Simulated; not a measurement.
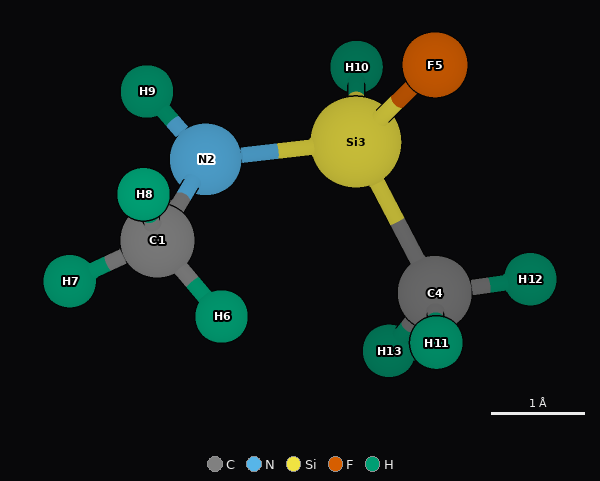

Fig. 1: The input geometry (ball-and-stick view, seen at a tilt; atoms are numbered from 1 in the order of the input).

## C$_{2}$H$_{8}$FNSi: molecular dynamics

The run: molecular dynamics of C$_{2}$H$_{8}$FNSi, SMILES CN[SiH](C)F. Method and program: RKS r2SCAN-d4/def2-SVP.

The geometry comes from this level: PBE0-D4/def2-TZVP. Figures and captions count atoms from 1; the log counts them from 0 in places.

Output:
```
Functional definition: r2SCAN
  name "r2SCAN"
  cite "Furness, Kaplan, Ning, Perdew & Sun, J. Phys. Chem. Lett. 11, 8208 (2020) doi:10.1021/acs.jpclett.0c02405"
  cite "Furness, Kaplan, Ning, Perdew & Sun, J. Phys. Chem. Lett. 11, 9248 (2020) doi:10.1021/acs.jpclett.0c03077"
  parent r2scan
  parameter k0 = 0.174
  parameter k1 = 0.065
  parameter a1 = 4.9479
  exchange = r2scan_x(k0 = k0, k1 = k1, a1 = a1)
  correlation = r2scan_c
1296 factors; their error is unknown
mean field evaluation 1: about -14268.4044 eV, gradient 7.3e1 eV
mean field evaluation 2: about -14255.2410 eV, gradient 1.0e2 eV
mean field evaluation 4: about -14280.1054 eV, gradient 5.5e0 eV
mean field evaluation 8: about -14280.0971 eV, gradient 2.7e-1 eV
mean field evaluation 16: about -14280.0973 eV, gradient 9.3e-6 eV
mean field -14280.09728496 eV, -524.7838958248 hartree, gradient 9.2e-6 eV, S^2 0.000000; 0 other end points of the search recorded, 0 dependent functions left out
the calculation of the forces begins
reference -14280.09729540 eV, -524.7838962085 hartree; 25, 25 occupied and 89, 89 virtual orbitals, 1296 factors
md step     0: t =     0.00 fs  T =  1000.0 K  F+E_penalty+E_count = -14280.16160909 eV  E_kin = 1.421860 eV  conserved = -14278.73974910 eV  (28 SCF iters)
these checks for a lower state are left out or cut short: starts, cluster_reference, orbital_swaps, neighbouring_geometries, increment
1296 factors; their error is unknown
mean field -14280.03969111 eV, -524.7817792899 hartree, gradient 1.2e-5 eV, S^2 0.000000; 0 other end points of the search recorded, 0 dependent functions left out
the calculation of the forces begins
reference -14280.03970151 eV, -524.7817796721 hartree; 25, 25 occupied and 89, 89 virtual orbitals, 1296 factors
md step     1: t =     0.50 fs  T =   960.4 K  F+E_penalty+E_count = -14280.10405037 eV  E_kin = 1.365501 eV  conserved = -14278.73854983 eV  (31 SCF iters, 3 dispersion substeps)
[... from here on the SCF iterations and repeated set-up lines of each step are left out, up to the last step ...]
md step     2: t =     1.00 fs  T =   856.9 K  F+E_penalty+E_count = -14279.95384897 eV  E_kin = 1.218361 eV  conserved = -14278.73549191 eV  (31 SCF iters, 3 dispersion substeps)
md step     3: t =     1.50 fs  T =   722.2 K  F+E_penalty+E_count = -14279.75856792 eV  E_kin = 1.026935 eV  conserved = -14278.73164742 eV  (31 SCF iters, 3 dispersion substeps)
md step     4: t =     2.00 fs  T =   597.0 K  F+E_penalty+E_count = -14279.57749454 eV  E_kin = 0.848890 eV  conserved = -14278.72864148 eV  (31 SCF iters, 3 dispersion substeps)
md step     5: t =     2.50 fs  T =   512.8 K  F+E_penalty+E_count = -14279.45686198 eV  E_kin = 0.729171 eV  conserved = -14278.72776173 eV  (30 SCF iters, 3 dispersion substeps)
md step     6: t =     3.00 fs  T =   479.7 K  F+E_penalty+E_count = -14279.41081125 eV  E_kin = 0.682032 eV  conserved = -14278.72889784 eV  (31 SCF iters, 3 dispersion substeps)
md step     7: t =     3.50 fs  T =   486.7 K  F+E_penalty+E_count = -14279.42255087 eV  E_kin = 0.691959 eV  conserved = -14278.73077469 eV  (30 SCF iters, 3 dispersion substeps)
md step     8: t =     4.00 fs  T =   513.8 K  F+E_penalty+E_count = -14279.46253644 eV  E_kin = 0.730588 eV  conserved = -14278.73221593 eV  (31 SCF iters, 3 dispersion substeps)
md step     9: t =     4.50 fs  T =   544.2 K  F+E_penalty+E_count = -14279.50624698 eV  E_kin = 0.773731 eV  conserved = -14278.73289108 eV  (30 SCF iters, 3 dispersion substeps)
md step    10: t =     5.00 fs  T =   568.1 K  F+E_penalty+E_count = -14279.54030717 eV  E_kin = 0.807710 eV  conserved = -14278.73310433 eV  (30 SCF iters, 3 dispersion substeps)
md step    11: t =     5.50 fs  T =   581.2 K  F+E_penalty+E_count = -14279.55903636 eV  E_kin = 0.826416 eV  conserved = -14278.73328130 eV  (30 SCF iters, 3 dispersion substeps)
md step    12: t =     6.00 fs  T =   580.8 K  F+E_penalty+E_count = -14279.55863983 eV  E_kin = 0.825836 eV  conserved = -14278.73363700 eV  (30 SCF iters, 3 dispersion substeps)
md step    13: t =     6.50 fs  T =   563.5 K  F+E_penalty+E_count = -14279.53425226 eV  E_kin = 0.801234 eV  conserved = -14278.73403835 eV  (30 SCF iters, 3 dispersion substeps)
md step    14: t =     7.00 fs  T =   527.0 K  F+E_penalty+E_count = -14279.48210734 eV  E_kin = 0.749339 eV  conserved = -14278.73398443 eV  (30 SCF iters, 3 dispersion substeps)
md step    15: t =     7.50 fs  T =   475.1 K  F+E_penalty+E_count = -14279.40690073 eV  E_kin = 0.675493 eV  conserved = -14278.73282054 eV  (31 SCF iters, 3 dispersion substeps)
md step    16: t =     8.00 fs  T =   423.3 K  F+E_penalty+E_count = -14279.33067417 eV  E_kin = 0.601911 eV  conserved = -14278.73036798 eV  (31 SCF iters, 3 dispersion substeps)
md step    17: t =     8.50 fs  T =   399.1 K  F+E_penalty+E_count = -14279.29346470 eV  E_kin = 0.567483 eV  conserved = -14278.72778054 eV  (31 SCF iters, 3 dispersion substeps)
md step    18: t =     9.00 fs  T =   428.7 K  F+E_penalty+E_count = -14279.33478205 eV  E_kin = 0.609553 eV  conserved = -14278.72724095 eV  (30 SCF iters, 3 dispersion substeps)
md step    19: t =     9.50 fs  T =   516.5 K  F+E_penalty+E_count = -14279.46200878 eV  E_kin = 0.734405 eV  conserved = -14278.72987770 eV  (31 SCF iters, 3 dispersion substeps)
md step    20: t =    10.00 fs  T =   635.3 K  F+E_penalty+E_count = -14279.63496073 eV  E_kin = 0.903287 eV  conserved = -14278.73428593 eV  (31 SCF iters, 3 dispersion substeps)
md step    21: t =    10.50 fs  T =   739.4 K  F+E_penalty+E_count = -14279.78620695 eV  E_kin = 1.051320 eV  conserved = -14278.73792171 eV  (31 SCF iters, 3 dispersion substeps)
md step    22: t =    11.00 fs  T =   789.7 K  F+E_penalty+E_count = -14279.85857385 eV  E_kin = 1.122871 eV  conserved = -14278.73922286 eV  (31 SCF iters, 3 dispersion substeps)
md step    23: t =    11.50 fs  T =   770.8 K  F+E_penalty+E_count = -14279.82996051 eV  E_kin = 1.095959 eV  conserved = -14278.73802862 eV  (31 SCF iters, 3 dispersion substeps)
md step    24: t =    12.00 fs  T =   694.1 K  F+E_penalty+E_count = -14279.71735543 eV  E_kin = 0.986884 eV  conserved = -14278.73498652 eV  (31 SCF iters, 3 dispersion substeps)
md step    25: t =    12.50 fs  T =   591.1 K  F+E_penalty+E_count = -14279.56685925 eV  E_kin = 0.840481 eV  conserved = -14278.73133590 eV  (30 SCF iters, 3 dispersion substeps)
md step    26: t =    13.00 fs  T =   499.8 K  F+E_penalty+E_count = -14279.43403367 eV  E_kin = 0.710681 eV  conserved = -14278.72870157 eV  (31 SCF iters, 3 dispersion substeps)
md step    27: t =    13.50 fs  T =   447.6 K  F+E_penalty+E_count = -14279.35903305 eV  E_kin = 0.636488 eV  conserved = -14278.72825171 eV  (31 SCF iters, 3 dispersion substeps)
md step    28: t =    14.00 fs  T =   440.0 K  F+E_penalty+E_count = -14279.34926025 eV  E_kin = 0.625581 eV  conserved = -14278.72973806 eV  (30 SCF iters, 3 dispersion substeps)
md step    29: t =    14.50 fs  T =   462.2 K  F+E_penalty+E_count = -14279.38254104 eV  E_kin = 0.657183 eV  conserved = -14278.73179315 eV  (30 SCF iters, 3 dispersion substeps)
these checks for a lower state are left out or cut short: starts, cluster_reference, orbital_swaps, neighbouring_geometries, increment
1296 factors; their error is unknown
mean field -14279.36246065 eV, -524.7568915294 hartree, gradient 1.4e-5 eV, S^2 0.000000; 0 other end points of the search recorded, 0 dependent functions left out
the calculation of the forces begins
reference -14279.36247126 eV, -524.7568919193 hartree; 25, 25 occupied and 89, 89 virtual orbitals, 1296 factors
1296 factors; their error is unknown
mean field evaluation 256: about -14279.4370 eV, gradient 6.5e-1 eV
mean field -14279.36246065 eV, -524.7568915294 hartree, gradient 2.1e-5 eV, S^2 0.000000; 1 other end points of the search recorded, 0 dependent functions left out
the calculation of the forces begins
reference -14279.36247126 eV, -524.7568919193 hartree; 25, 25 occupied and 89, 89 virtual orbitals, 1296 factors
md step    30: t =    15.00 fs  T =   492.5 K  F+E_penalty+E_count = -14279.42668056 eV  E_kin = 0.700323 eV  conserved = -14278.73320851 eV  (29 SCF iters, 3 dispersion substeps)
```

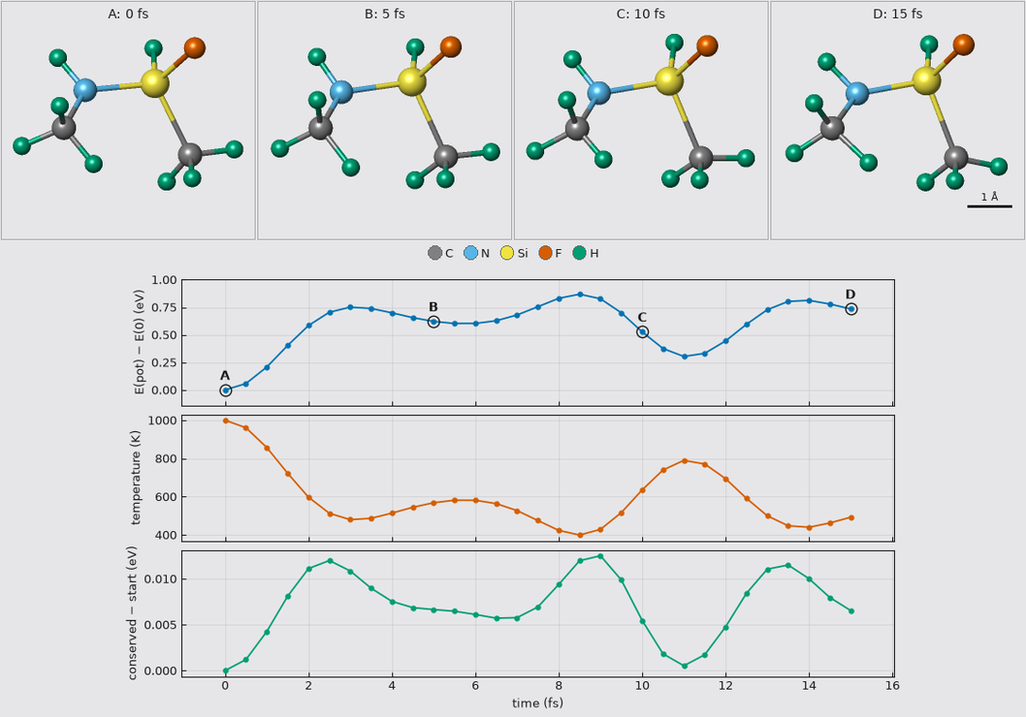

Fig. 2: Frames of the molecular dynamics (ball-and-stick, seen at a tilt) above the curves, on which the letters mark them. The trajectory kept here has 31 frames over 15 fs. The temperature starts at 1000 K, ranges from 399 to 1000 K and averages 550 K over the second half. The potential energy ends 0.735 eV above its first value. The conserved quantity stays within 0.013 eV. After an unweighted best fit of the last frame on the first, the root-mean-square displacement is 0.21 Å, and H8 has moved furthest (0.37 Å).

```
Total energy: -14279.42669117 eV, -524.7592519576 hartree
Atom 0 at    -1.835639     0.159102    -0.354978 Å, force     1.547171     1.699456     3.204802 eV/Å
Atom 1 at    -0.516893    -0.207346    -0.943412 Å, force    -2.250145     0.053112    -1.176121 eV/Å
Atom 2 at     1.108182     0.133962    -0.508594 Å, force    -0.562039     0.952516     1.709608 eV/Å
Atom 3 at     1.132325    -0.403806     1.334231 Å, force    -0.262129    -1.307819    -0.416977 eV/Å
Atom 4 at     1.414715     1.768205    -0.625171 Å, force     0.045384    -0.837573     0.105276 eV/Å
Atom 5 at    -1.686868     0.552412     0.806178 Å, force    -0.492069    -0.829659    -2.943193 eV/Å
Atom 6 at    -2.587074    -0.604434    -0.315700 Å, force    -0.122427    -1.669866     0.262247 eV/Å
Atom 7 at    -2.426116     0.898246    -0.924115 Å, force     0.722097     0.744161    -0.035410 eV/Å
Atom 8 at    -0.776876    -0.279555    -1.933132 Å, force     0.927261    -0.220591     0.009293 eV/Å
Atom 9 at     2.092201    -0.505787    -1.400163 Å, force    -0.071946    -0.194948    -0.172693 eV/Å
Atom 10 at     0.404156     0.180955     1.929647 Å, force     0.082987    -0.065381    -0.190423 eV/Å
Atom 11 at     2.066000    -0.437996     1.911371 Å, force     0.281918     0.390477    -0.211099 eV/Å
Atom 12 at     0.786453    -1.499731     1.361255 Å, force     0.153937     1.286114    -0.145311 eV/Å
Dipole moment:    -0.297279    -0.296002    -0.052985 e Å
```

Trajectory as extended XYZ (Å, eV, eV/Å), 8 of the 31 frames kept, from step=0 to step=30:
```
13
Properties=species:S:1:pos:R:3:forces:R:3 step=0 time_fs=0.0 energy=-14280.16161 temperature=1000.0
C    -1.7879    0.1422   -0.3666    0.2178  -0.0743  -0.1435
N    -0.5468   -0.1768   -1.0400   -0.2367  -0.0417   0.1559
Si    1.0242    0.1368   -0.4731    0.1451  -0.7624   0.1120
C     1.2091   -0.3227    1.3137   -0.0223   0.0312  -0.2227
F     1.4392    1.6907   -0.5710    0.2426   0.9708  -0.0511
H    -1.6153    0.2202    0.7087    0.0287   0.0281   0.3128
H    -2.5320   -0.6459   -0.5155   -0.2580  -0.2100  -0.0212
H    -2.2243    1.0917   -0.6976   -0.1822   0.2885  -0.0762
H    -0.6575   -0.3438   -2.0275   -0.0493  -0.0684  -0.3873
H     1.9481   -0.5823   -1.3832    0.0721  -0.0764  -0.0548
H     0.5488    0.2711    1.9508   -0.1763   0.1650   0.1898
H     2.2339   -0.1371    1.6439    0.2809   0.0506   0.1120
H     0.9812   -1.3788    1.4722   -0.0625  -0.3010   0.0743
13
Properties=species:S:1:pos:R:3:forces:R:3 step=4 time_fs=2.0 energy=-14279.57749 temperature=597.0
C    -1.7932    0.1364   -0.3707    2.6096   3.1355   3.1152
N    -0.5633   -0.1781   -1.0239    1.6967  -0.3180  -0.3206
Si    1.0395    0.1374   -0.4849   -1.2323  -0.2238   1.4590
C     1.2046   -0.3327    1.3301   -2.2215  -1.4319  -1.3069
F     1.4347    1.6971   -0.5778    0.2503   1.0107  -0.0762
H    -1.6785    0.3039    0.8319    0.0581  -0.5079  -2.7309
H    -2.4282   -0.6373   -0.4897   -3.0336  -2.7704  -0.4285
H    -2.1623    1.0891   -0.7409   -0.7960   0.3770  -0.1021
H    -0.6210   -0.3346   -2.0317   -0.3783   0.0223   0.2125
H     1.9631   -0.5275   -1.3409    0.7438  -0.7228  -0.8608
H     0.5156    0.2606    1.9430   -0.0625   0.0527   0.1366
H     2.1886   -0.1527    1.6468    1.8346   0.1171   0.7812
H     0.9079   -1.4365    1.4193    0.5309   1.2594   0.1216
13
Properties=species:S:1:pos:R:3:forces:R:3 step=9 time_fs=4.5 energy=-14279.50625 temperature=544.2
C    -1.7908    0.1410   -0.3631   -0.5801   0.9900   2.4015
N    -0.5770   -0.1809   -1.0052    3.3500  -0.4930  -0.6447
Si    1.0564    0.1376   -0.4967   -1.6594  -0.0611   2.0697
C     1.1902   -0.3509    1.3449   -0.9602  -0.7121  -1.3167
F     1.4299    1.7079   -0.5864    0.2043   0.8466  -0.0932
H    -1.7519    0.3809    0.8465    0.4866  -0.8026  -2.8993
H    -2.4356   -0.7431   -0.4754   -0.8555   0.4998   0.0503
H    -2.1273    1.1013   -0.7987   -1.0238  -0.3200   0.1565
H    -0.5966   -0.3217   -2.0248   -0.6769   0.0755   0.5183
H     2.0199   -0.4967   -1.3329    0.6312  -0.7640  -0.8960
H     0.4724    0.2493    1.9395    0.2577  -0.1486  -0.0479
H     2.2142   -0.1690    1.6873    0.0793  -0.3167   0.3209
H     0.8448   -1.4452    1.3612    0.7468   1.2062   0.3807
13
Properties=species:S:1:pos:R:3:forces:R:3 step=13 time_fs=6.5 energy=-14279.53425 temperature=563.5
C    -1.7895    0.1493   -0.3485   -2.3796  -0.8730  -0.5282
N    -0.5782   -0.1846   -0.9920    3.4290  -0.3663  -0.0780
Si    1.0674    0.1377   -0.5031   -0.9281  -0.3250   1.6990
C     1.1748   -0.3682    1.3520    0.9824   1.1347  -1.0529
F     1.4265    1.7186   -0.5935    0.1512   0.5699  -0.0919
H    -1.7912    0.4100    0.7389    0.7691  -0.4591  -0.4672
H    -2.4904   -0.8241   -0.4644    0.6533   2.4662   0.2726
H    -2.1422    1.0998   -0.8393   -0.8676  -0.8168   0.3179
H    -0.6049   -0.3085   -1.9996   -0.7104  -0.0029  -0.0538
H     2.0915   -0.5039   -1.3637   -0.2530  -0.2333  -0.1859
H     0.4475    0.2349    1.9355    0.3381  -0.1313  -0.0670
H     2.2460   -0.1937    1.7355   -1.5021  -0.5546  -0.2523
H     0.8245   -1.4032    1.3301    0.3180  -0.4087   0.4878
13
Properties=species:S:1:pos:R:3:forces:R:3 step=17 time_fs=8.5 energy=-14279.29347 temperature=399.1
C    -1.7955    0.1548   -0.3364   -2.4460  -2.3327  -5.5702
N    -0.5700   -0.1893   -0.9791    2.5774  -0.1604   0.3119
Si    1.0771    0.1374   -0.5072   -0.2126  -0.4338   1.2928
C     1.1623   -0.3819    1.3556    1.7122   2.3288  -1.1261
F     1.4235    1.7303   -0.6008    0.1084   0.2285  -0.0722
H    -1.8018    0.4253    0.6243    0.8150   0.8445   4.5636
H    -2.5234   -0.8164   -0.4435    1.0270   2.4624   0.2946
H    -2.1898    1.0686   -0.8682   -0.5575  -0.8028   0.3105
H    -0.6397   -0.2955   -1.9762   -0.5033  -0.0886  -0.5129
H     2.1541   -0.5204   -1.4021   -0.9659   0.2088   0.4131
H     0.4348    0.2160    1.9294    0.1731   0.0421   0.0450
H     2.2250   -0.2386    1.7754   -1.5181  -0.4455  -0.3721
H     0.8159   -1.3768    1.3171   -0.2097  -1.8514   0.4219
13
Properties=species:S:1:pos:R:3:forces:R:3 step=21 time_fs=10.5 energy=-14279.78621 temperature=739.4
C    -1.8090    0.1537   -0.3396   -1.0402  -0.7864  -2.5142
N    -0.5549   -0.1945   -0.9655    1.1448  -0.1149  -0.5000
Si    1.0865    0.1364   -0.5094    0.1354  -0.2700   1.1125
C     1.1546   -0.3889    1.3555    0.2197   0.7600  -1.7069
F     1.4206    1.7426   -0.6083    0.0803  -0.1261  -0.0348
H    -1.7817    0.4663    0.6565    0.6199   0.3823   2.1538
H    -2.5202   -0.7195   -0.4118    0.3028   0.6470   0.1673
H    -2.2587    1.0086   -0.8858   -0.2327  -0.1541   0.1051
H    -0.6929   -0.2856   -1.9693    0.0096  -0.1054  -0.0359
H     2.1812   -0.5297   -1.4258   -1.2096   0.3843   0.6547
H     0.4285    0.1986    1.9250   -0.0717   0.1922   0.1525
H     2.1508   -0.2999    1.8030    0.0403  -0.1008   0.1226
H     0.8019   -1.4123    1.3201    0.0015  -0.7083   0.3232
13
Properties=species:S:1:pos:R:3:forces:R:3 step=26 time_fs=13.0 energy=-14279.43403 temperature=499.8
C    -1.8285    0.1510   -0.3528    3.0069   3.5311   2.8285
N    -0.5323   -0.2015   -0.9509   -1.0774  -0.1034  -1.5022
Si    1.0985    0.1348   -0.5101    0.0490   0.2706   1.2677
C     1.1451   -0.3950    1.3474   -1.7375  -1.2879  -1.9828
F     1.4173    1.7575   -0.6177    0.0534  -0.5495   0.0345
H    -1.7277    0.5312    0.7893   -0.1253  -0.8355  -2.5171
H    -2.5170   -0.5888   -0.3630   -2.2145  -3.5008   0.1984
H    -2.3561    0.9302   -0.9037    0.2031   0.8406  -0.1853
H    -0.7556   -0.2790   -1.9596    0.7467  -0.1336   0.5281
H     2.1525   -0.5219   -1.4220   -0.8666   0.2356   0.4425
H     0.4171    0.1862    1.9267   -0.0978   0.1029   0.0312
H     2.0694   -0.3810    1.8484    1.7214   0.2021   0.7616
H     0.7863   -1.4852    1.3404    0.3385   1.2277   0.0948
13
Properties=species:S:1:pos:R:3:forces:R:3 step=30 time_fs=15.0 energy=-14279.42668 temperature=492.5
C    -1.8356    0.1591   -0.3550    1.5472   1.6995   3.2048
N    -0.5169   -0.2073   -0.9434   -2.2501   0.0531  -1.1761
Si    1.1082    0.1340   -0.5086   -0.5620   0.9525   1.7096
C     1.1323   -0.4038    1.3342   -0.2621  -1.3078  -0.4170
F     1.4147    1.7682   -0.6252    0.0454  -0.8376   0.1053
H    -1.6869    0.5524    0.8062   -0.4921  -0.8297  -2.9432
H    -2.5871   -0.6044   -0.3157   -0.1224  -1.6699   0.2622
H    -2.4261    0.8982   -0.9241    0.7221   0.7442  -0.0354
H    -0.7769   -0.2796   -1.9331    0.9273  -0.2206   0.0093
H     2.0922   -0.5058   -1.4002   -0.0719  -0.1949  -0.1727
H     0.4042    0.1810    1.9296    0.0830  -0.0654  -0.1904
H     2.0660   -0.4380    1.9114    0.2819   0.3905  -0.2111
H     0.7865   -1.4997    1.3613    0.1539   1.2861  -0.1453
```

The run was set up as follows.

Input:
```yaml
crystal:
  periodic: [false, false, false]
  atoms:
    - {symbol: C, position_ang: [-1.787887, 0.142216, -0.366555]}
    - {symbol: N, position_ang: [-0.546809, -0.176794, -1.039992]}
    - {symbol: Si, position_ang: [1.024201, 0.136828, -0.473147]}
    - {symbol: C, position_ang: [1.209110, -0.322661, 1.313693]}
    - {symbol: F, position_ang: [1.439164, 1.690683, -0.571025]}
    - {symbol: H, position_ang: [-1.615310, 0.220156, 0.708738]}
    - {symbol: H, position_ang: [-2.532028, -0.645881, -0.515468]}
    - {symbol: H, position_ang: [-2.224350, 1.091742, -0.697600]}
    - {symbol: H, position_ang: [-0.657507, -0.343790, -2.027465]}
    - {symbol: H, position_ang: [1.948076, -0.582323, -1.383176]}
    - {symbol: H, position_ang: [0.548830, 0.271092, 1.950771]}
    - {symbol: H, position_ang: [2.233855, -0.137060, 1.643943]}
    - {symbol: H, position_ang: [0.981153, -1.378808, 1.472185]}
basis:
  gaussian: {orbitals: def2-SVP}
hamiltonian: {xc: {name: r2SCAN}, dispersion: d4}
md: {timestep: 0.5 fs, n_steps: 30, ensemble: nvt_nose_hoover, temperature: 1000, initial_velocities: maxwell_boltzmann, seed: 468}
```

Command:
```bash
dft run in.yaml --threads 4 --pin off --events-out ev --progress --plain --max-ram 10444MiB
```

Results in brief:

| quantity | value |
| --- | --- |
| outcome | finished |
| mean temperature over the second half | 550 K |
| trajectory | 30 steps, 15 fs |
| ensemble | nvt_nose_hoover |
| temperature in the input | 1000 K |
| time step | 0.5 fs |
| potential energy (last step) | −14279.4267 eV |
| mean-field energy (last step) | −14279.3625 eV |
| dispersion energy (last step) | −0.0642 eV |
| SCF solution under orbital rotations (last step) | stable |
| largest force (length of the vector) (last step) | 3.944 eV/Å |
| dipole moment (last step) | 2.03 D |
| hardware | 4 threads of Arm Neoverse V1, 23 GiB of memory available, shared host |
| wall time | 72 s (CPU time 4.6 min) |
| peak memory | 0.51 GiB |

Notes:

So short a trajectory is not equilibrated. The temperature stays far from the 1000 K of the thermostat over the second half: the run isn't equilibrated.
